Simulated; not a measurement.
# C₂H₃BO: single-point calculation

System: C₂H₃BO.
Method: RHF-CCSD(T), frozen core/def2-TZVPP.

The geometry is a minimum found at another level. The geometry comes from this level: PBE0-D4/def2-TZVP.

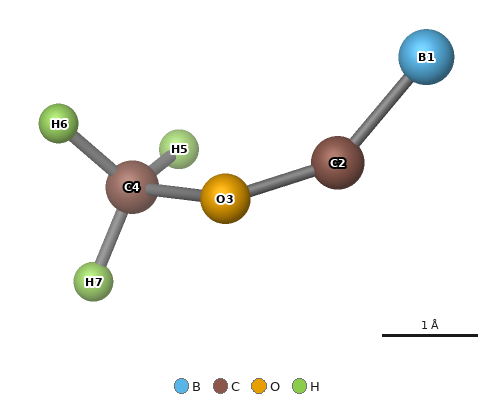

Figure 1. The structure (ball-and-stick view, seen at a tilt; atoms are numbered from 1 in the order of the input). Bond lengths as drawn: B–C 1.46 Å, C–H 1.09 Å and C–O 1.26 to 1.45 Å.

Input:
```yaml
crystal:
  periodic: [false, false, false]
  atoms:
    - {symbol: B, position_ang: [0.934863, -2.237455, 1.083006]}
    - {symbol: C, position_ang: [0.151505, -1.458539, 0.132050]}
    - {symbol: O, position_ang: [-0.674299, -0.515224, 0.009858]}
    - {symbol: C, position_ang: [-0.177092, 0.822883, -0.262654]}
    - {symbol: H, position_ang: [0.906888, 0.782753, -0.354515]}
    - {symbol: H, position_ang: [-0.487585, 1.446709, 0.574465]}
    - {symbol: H, position_ang: [-0.654281, 1.158873, -1.182221]}
basis:
  gaussian: {orbitals: def2-TZVPP}
correlation: {method: ccsd_t}
```

Launch command:
```bash
dft run in.yaml --threads 2 --pin off --events-out ev --progress --plain --max-ram 4352MiB
```

The program's output:
```
Functional definition: HF
  name "HF"
  cite "Fock, Z. Phys. 61, 126 (1930) doi:10.1007/BF01340294"
  parent pbe
  exchange = exact_x
  correlation = 0
1017 factors; integrals over basis functions are off by at most 1.1e-3 eV
mean field evaluation 1: about -4810.2915 eV, gradient 2.2e1 eV
mean field evaluation 2: about -4810.2967 eV, gradient 2.2e1 eV
mean field evaluation 4: about -4812.1624 eV, gradient 5.0e0 eV
mean field evaluation 8: about -4812.3108 eV, gradient 5.2e-1 eV
mean field evaluation 16: about -4812.3202 eV, gradient 2.9e-6 eV
mean field evaluation 32: about -4811.6404 eV, gradient 7.3e0 eV
mean field evaluation 64: about -4811.2319 eV, gradient 4.1e-1 eV
mean field evaluation 96: about -4811.1557 eV, gradient 4.7e0 eV
mean field -4812.32015137 eV, -176.8495036550 hartree, gradient 2.8e-6 eV, S^2 0.000000; 7 other end points of the search recorded, 0 dependent functions left out; unrestricted orbitals would lower it
determinant -4812.32015137 eV, -176.8495036550 hartree, with singles and doubles -4830.59757243 eV, -177.5211864901 hartree
determinant -4811.23348760 eV, -176.8095694982 hartree, with singles and doubles -4828.89769017 eV, -177.4587169693 hartree
4 core orbitals not correlated: weight in the atoms' cores, before any rotation towards them, 1.000 or more for the frozen orbitals, at most 0.000 for the correlated occupied ones
reference -4812.32015137 eV, -176.8495036550 hartree; 10, 10 occupied and 152, 152 virtual orbitals, 1017 factors
second order -16.98904702 eV of doubles, -0.00000000 eV of singles
cycle   1  -18.02578212 eV  change    -1.3e0 eV  update   3.4e-2
cycle   2  -18.07350445 eV  change   -4.8e-2 eV  update   1.6e-2
cycle   3  -18.07087537 eV  change    2.6e-3 eV  update   1.1e-2
cycle   4  -18.08346269 eV  change   -1.3e-2 eV  update   9.1e-3
cycle   5  -18.09468772 eV  change   -1.1e-2 eV  update   5.4e-3
cycle   6  -18.10087455 eV  change   -6.2e-3 eV  update   2.5e-3
cycle   7  -18.10182621 eV  change   -9.5e-4 eV  update   9.7e-4
cycle   8  -18.10261688 eV  change   -7.9e-4 eV  update   5.0e-4
cycle   9  -18.10260500 eV  change    1.2e-5 eV  update   3.4e-4
cycle  10  -18.10242912 eV  change    1.8e-4 eV  update   2.6e-4
cycle  11  -18.10255011 eV  change   -1.2e-4 eV  update   2.2e-4
cycle  12  -18.10236189 eV  change    1.9e-4 eV  update   1.8e-4
cycle  13  -18.10251252 eV  change   -1.5e-4 eV  update   1.3e-4
cycle  14  -18.10247626 eV  change    3.6e-5 eV  update   6.7e-5
cycle  15  -18.10248696 eV  change   -1.1e-5 eV  update   3.1e-5
cycle  16  -18.10248746 eV  change   -5.0e-7 eV  update   1.5e-5
```

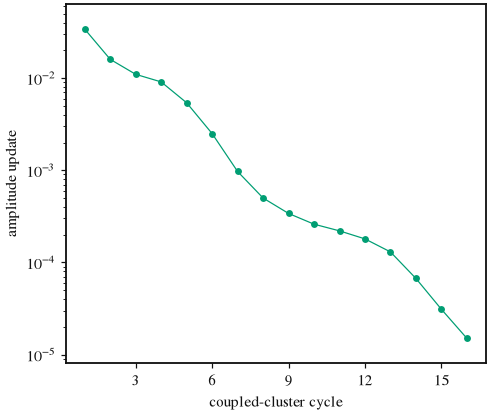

Figure 2. Convergence of the coupled-cluster equations: amplitude update against the coupled-cluster cycle. The residual falls at every step.

```
perturbative correction -0.97038045 eV, -0.0356608238 hartree
Total energy: -4831.39301928 eV, -177.5504186227 hartree
```

Results in brief:

```json
{"quantity": "outcome", "value": "converged"}
{"quantity": "total energy", "value": "−4831.3930 eV"}
{"quantity": "mean-field energy", "value": "−4812.3202 eV"}
{"quantity": "CCSD correlation", "value": "−18.1025 eV"}
{"quantity": "(T) correction", "value": "−0.9704 eV"}
{"quantity": "T1 diagnostic", "value": "0.055"}
{"quantity": "SCF solution under orbital rotations", "value": "stable within restricted orbitals"}
{"quantity": "hardware", "value": "2 threads of Intel Xeon @ 2.50GHz, 180 GiB of memory available, shared host"}
{"quantity": "wall time", "value": "89 s (CPU time 2 min)"}
{"quantity": "peak memory", "value": "1.4 GiB"}
```
